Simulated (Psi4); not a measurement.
# CAM-B3LYP/6-311+G(d,p) run of C2H4O2 (methyl formate)

What is the vertical singlet–triplet gap of C2H4O2 (methyl formate) at CAM-B3LYP/6-311+G**? 

The results are computed with Psi4 1.11.

1 further run of the same task is left out (set aside as unsound or not needed).

**Experimental background.**

Raman jet spectroscopy of methyl methanoate diluted in helium and cooled in a supersonic expansion gives most of the fundamentals considered here [2]. The C=O stretch ν5 lies at 1755 cm⁻¹ [2]. In the CH₃ bending region, the symmetric bend ν6 is at 1465 cm⁻¹, the asymmetric bend ν7 at 1452 ± 4 cm⁻¹ and the umbrella mode ν8 at 1438 cm⁻¹ [2]. The in-plane C–H bend ν9 follows at 1370 cm⁻¹ and its out-of-plane counterpart ν13 at 1024 ± 4 cm⁻¹ [2]. The out-of-phase C–O/O–C stretch, mixed with in-plane CH₃ wagging, is at 1210 cm⁻¹ (ν10), the in-phase stretch at 928 cm⁻¹ (ν14), and the out-of-plane CH₃ wag, which may overlap ν11, at 1167 cm⁻¹ (ν12) [2]. Of the skeletal modes, ν15, which combines O=C–O and C–O–C bending with opposite signs, is at 769 cm⁻¹, and the C–O–C=O torsion ν16 at 332 ± 4 cm⁻¹ [2]. The C–O–C bend ν17 appears as an asymmetric double peak at 312 and 315 cm⁻¹ [2]. The values given with ± 4 cm⁻¹ are for bands without a sharp Q-branch and are mean positions of rotational maxima, not resolved band origins [2].

For the methyl torsion ν18, the jet spectrum gives 132 ± 4 cm⁻¹, again from rotational maxima, in agreement with an earlier infrared value of 130 cm⁻¹ quoted in the same work [2]. The very low barrier of this torsion in methyl esters, about 5 kJ mol⁻¹, leads the source to regard the mode as unsuitable for benchmarking harmonic calculations [2]. In an argon matrix at 11 K, formed by recondensing irradiated methanol ice, the C=O stretch is found at 1746.7 cm⁻¹ [1]. This is about 8 cm⁻¹ below the jet value, a difference that may reflect the argon environment. A harmonic calculation omits the anharmonicity that lowers the measured C=O fundamental, typically by roughly 30 cm⁻¹.

Sources

[1] "VIZSLA -- Versatile Ice Zigzag Sublimation Setup for Laboratory Astrochemistry" (2021, arXiv:2107.00445)
[2] "Quantifying Conformational Isomerism in Chain Molecules by Linear Raman Spectroscopy: The Case of Methyl Esters" (2021, doi:10.3390/molecules26154523)

The runs below aren't set against these values.

## (1) The structure to begin with

C2H4O2: 8 atoms, total charge 0, spin state singlet. SMILES: `COC=O`. Geometry: relaxed at PBE0-D4/def2-TZVP. This is one conformer, not always the lowest.

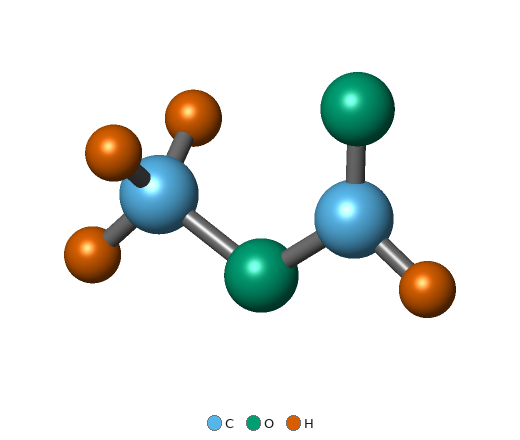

The structure, seen from a chosen angle (carbon blue, oxygen teal, hydrogen orange).

## (2) Energy and gradient at CAM-B3LYP/6-311+G(d,p)

Contents of c2h4o2.dat:

```
memory 1600 mb

molecule {
  0 1
  C      0.012500     1.014000    -0.113700
  O      0.065700    -0.091700     0.787600
  C      0.016500    -1.291800     0.216700
  O     -0.066200    -1.504700    -0.957200
  H     -0.916500     0.996100    -0.684900
  H      0.062500     1.905400     0.506600
  H      0.853900     0.981700    -0.806900
  H      0.064000    -2.066100     0.996100
  symmetry c1
  no_reorient
  no_com
}

set basis 6-311+G**
set puream true
set e_convergence 1e-09
set d_convergence 1e-08
set scf_type pk
set dft_radial_points 99
set dft_spherical_points 590

result, w = gradient("cam-b3lyp", return_wfn=True)
oeprop(w, "MULLIKEN_CHARGES", "WIBERG_LOWDIN_INDICES", "LOWDIN_CHARGES", title="CAM-B3LYP")
print_variables()
```

Started as:

```
$ psi4 c2h4o2.dat c2h4o2.out -n 1
```

c2h4o2.out:

```text
[...]
  Running in c1 symmetry.
[...]
  Nuclear repulsion =  122.958865102773288
[...]
  Multiplicity = 1
[...]
  Nalpha       = 16
  Nbeta        = 16
[...]
    Number of basis functions: 112
[...]
   @RKS iter   1:  -228.84284260279685   -4.59863e-01   6.47173e-03 ADIIS/DIIS
[...]
   @RKS iter  12:  -229.04365654404899   -3.01270e-12   2.52184e-09 DIIS
[...]
    Orbital Energies [Eh]
    ---------------------
    Doubly Occupied:
       1A    -19.258447     2A    -19.200778     3A    -10.385192
       4A    -10.307681     5A     -1.212721     6A     -1.122482
       7A     -0.832063     8A     -0.680840     9A     -0.620960
      10A     -0.572689    11A     -0.559567    12A     -0.503775
      13A     -0.478098    14A     -0.441562    15A     -0.388236
      16A     -0.365421
[...]
  @RKS Final Energy:  -229.04365654404899
   => Energetics <=
    Nuclear Repulsion Energy =            122.9588651027732880
    One-Electron Energy =                -555.3893249616170351
    Two-Electron Energy =                 224.9453994112890598
    DFT Exchange-Correlation Energy =     -21.5585960964943126
    Empirical Dispersion Energy =           0.0000000000000000
    VV10 Nonlocal Energy =                  0.0000000000000000
    Total Energy =                       -229.0436565440489858
[...]
 Multipole Moments:
 ------------------------------------------------------------------------------------
     Multipole            Electronic (a.u.)      Nuclear  (a.u.)        Total (a.u.)
 ------------------------------------------------------------------------------------
 L = 1.  Multiply by 2.5417464519 to convert [e a0] to [Debye]
 Dipole X            :         -0.4042475            0.4420069            0.0377594
 Dipole Y            :         24.4427185          -23.8500445            0.5926741
 Dipole Z            :          1.8531609           -1.3755316            0.4776292
 Magnitude           :                                                    0.7621142
[...]
  -Total Gradient:
     Atom            X                  Y                   Z
    ------   -----------------  -----------------  -----------------
       1        0.000130286714    -0.004895676302     0.002212164003
       2       -0.000009176000     0.000624880907    -0.000356811569
       3       -0.000247653439     0.004956473434    -0.003998138302
       4        0.000101958435    -0.000473885034     0.001465990555
       5       -0.000334925577     0.000019806355    -0.000459511026
       6        0.000023203219     0.000363433847     0.000293833742
       7        0.000246714707     0.000009182166    -0.000476702067
       8        0.000089521579    -0.000610607909     0.001318810261
[...]
  Mulliken Charges: (a.u.)
   Center  Symbol    Alpha    Beta     Spin     Total
       1     C     3.14004  3.14004  0.00000 -0.28007
       2     O     4.06055  4.06055  0.00000 -0.12111
       3     C     2.94312  2.94312  0.00000  0.11375
       4     O     4.16171  4.16171  0.00000 -0.32342
       5     H     0.41980  0.41980  0.00000  0.16040
       6     H     0.42182  0.42182  0.00000  0.15636
       7     H     0.41980  0.41980  0.00000  0.16040
       8     H     0.43316  0.43316  0.00000  0.13369
   Total alpha = 16.00000, Total beta = 16.00000, Total charge = -0.00000
[...]
```

Run time: 40 s. Hardware: 1 thread of Intel Xeon Platinum 8488C (Sapphire Rapids), shared host; peak memory 0.8 GiB.

## (3) The triplet: a single-point energy at UCAM-B3LYP/6-311+G(d,p)

Contents of c2h4o2.xyz:

```xyz
8
C2H4O2
C      0.012500     1.014000    -0.113700
O      0.065700    -0.091700     0.787600
C      0.016500    -1.291800     0.216700
O     -0.066200    -1.504700    -0.957200
H     -0.916500     0.996100    -0.684900
H      0.062500     1.905400     0.506600
H      0.853900     0.981700    -0.806900
H      0.064000    -2.066100     0.996100
```

Contents of run.py:

```python
import psi4

psi4.set_memory(1600000000)
psi4.set_num_threads(1)
psi4.set_output_file('c2h4o2.out', False)

with open('c2h4o2.xyz') as f:
    atoms = ''.join(f.readlines()[2:])
m = psi4.geometry('0 3\n' + atoms + 'symmetry c1')

options = {'basis': '6-311+G**', 'reference': 'uks', 'puream': True, 'e_convergence': 1e-09, 'd_convergence': 1e-08, 'scf_type': 'pk', 'dft_radial_points': 99, 'dft_spherical_points': 590, 'maxiter': 200}
psi4.set_options(options)

e, wfn = psi4.energy("CAM-B3LYP", return_wfn=True)
psi4.oeprop(wfn, "WIBERG_LOWDIN_INDICES", "QUADRUPOLE", "MULLIKEN_CHARGES", title="CAM-B3LYP")
print('E =', round(e, 9))
for k, v in sorted(psi4.core.scalar_variables().items()):
    print(f'{k:45s} {v:18.10f}')
```

Started as:

```
$ python run.py
```

c2h4o2.out, shortened:

```text
[...]
  Running in c1 symmetry.
[...]
  Nuclear repulsion =  122.958865102773274
[...]
  Multiplicity = 3
[...]
  Nalpha       = 17
  Nbeta        = 15
[...]
    Number of basis functions: 112
[...]
   @UKS iter   1:  -228.68288181171613   -2.99902e-01   5.35438e-03 ADIIS/DIIS
[...]
   @UKS iter  16:  -228.84677746367402   -2.33058e-12   6.39425e-09 DIIS
[...]
   @S^2 Observed:                2.006137030E+00
[...]
  @UKS Final Energy:  -228.84677746367402
   => Energetics <=
    Nuclear Repulsion Energy =            122.9588651027732737
    One-Electron Energy =                -555.0277037044077133
    Two-Electron Energy =                 224.7985519182998075
    DFT Exchange-Correlation Energy =     -21.5764907803394266
    Empirical Dispersion Energy =           0.0000000000000000
    VV10 Nonlocal Energy =                  0.0000000000000000
    Total Energy =                       -228.8467774636740160
[...]
 Multipole Moments:
 ------------------------------------------------------------------------------------
     Multipole            Electronic (a.u.)      Nuclear  (a.u.)        Total (a.u.)
 ------------------------------------------------------------------------------------
 L = 1.  Multiply by 2.5417464519 to convert [e a0] to [Debye]
 Dipole X            :         -0.0360114            0.0345717           -0.0014397
 Dipole Y            :         -2.9728389            3.3892693            0.4164303
 Dipole Z            :         -0.1719950            0.1012125           -0.0707825
 Magnitude           :                                                    0.4224056
 L = 2.  Multiply by 1.3450342976 to convert [e a0^2] to [Debye ang]
 Quadrupole XX       :        -24.7457641            5.8836255          -18.8621386
 Quadrupole XY       :         -2.6081323            2.5080829           -0.1000494
[...]
  Mulliken Charges: (a.u.)
   Center  Symbol    Alpha    Beta     Spin     Total
       1     C     3.14713  3.14614  0.00100 -0.29327
       2     O     4.11678  4.02416  0.09263 -0.14094
       3     C     3.53341  2.67355  0.85986 -0.20695
       4     O     4.48053  3.52198  0.95855 -0.00251
       5     H     0.43100  0.42182  0.00917  0.14718
       6     H     0.41946  0.42149 -0.00203  0.15905
       7     H     0.43099  0.42182  0.00917  0.14719
       8     H     0.44070  0.36904  0.07166  0.19026
   Total alpha = 17.00000, Total beta = 15.00000, Total charge =  0.00000
[...]
```

Standard output:

```text
E = -228.846777464
CURRENT ENERGY                                   -228.8467774637
CURRENT REFERENCE ENERGY                         -228.8467774637
DD SOLVATION ENERGY                                 0.0000000000
DFT FUNCTIONAL TOTAL ENERGY                      -228.8467774637
DFT TOTAL ENERGY                                 -228.8467774637
DFT VV10 ENERGY                                     0.0000000000
DFT XC ENERGY                                     -21.5764907803
GRID ELECTRONS ALPHA                               17.0000009115
GRID ELECTRONS BETA                                15.0000009987
GRID ELECTRONS TOTAL                               32.0000019102
NUCLEAR REPULSION ENERGY                          122.9588651028
ONE-ELECTRON ENERGY                              -555.0277037044
PCM POLARIZATION ENERGY                             0.0000000000
PE ENERGY                                           0.0000000000
SCF ITERATION ENERGY                             -228.8467774637
SCF ITERATIONS                                     16.0000000000
SCF TOTAL ENERGY                                 -228.8467774637
TWO-ELECTRON ENERGY                               224.7985519183
XC GRID RADIAL POINTS                              99.0000000000
XC GRID SPHERICAL POINTS                          590.0000000000
XC GRID TOTAL POINTS                           447447.0000000000
```

Run time: 51 s. Hardware: 1 thread of Intel Xeon Platinum 8488C (Sapphire Rapids), shared host; peak memory 0.8 GiB.

## (4) Results

Level: CAM-B3LYP/6-311+G**.

| quantity | value |
| --- | --- |
| singlet: total energy | -229.04366 Eh |
| singlet: dipole moment | 1.94 D |
| singlet: HOMO energy | -9.94 eV |
| singlet: LUMO energy | 0.90 eV |
| singlet: HOMO–LUMO gap | 10.84 eV |
| singlet: largest force on an atom | 0.328 eV/Å |
| triplet: total energy | -228.84678 Eh |
| triplet: dipole moment | 1.07 D |
| triplet: HOMO energy (highest over α and β) | -4.52 eV |
| triplet: LUMO energy (lowest over α and β) | -4.29 eV |
| triplet: ⟨S²⟩ | 2.006 |
| vertical energy of the triplet above the singlet | 5.357 eV |

At this shape the triplet lies 5.36 eV (517 kJ/mol) above the singlet. The largest force (singlet) is 0.33 eV/Å: the shape isn't a stationary point for this species at this level. Mulliken charges (singlet) run from -0.32 on O4 to +0.16 on H5; in a basis this large or diffuse they mean little. Mulliken charges (triplet) run from -0.29 on C1 to +0.19 on H8; in a basis this large or diffuse they mean little.
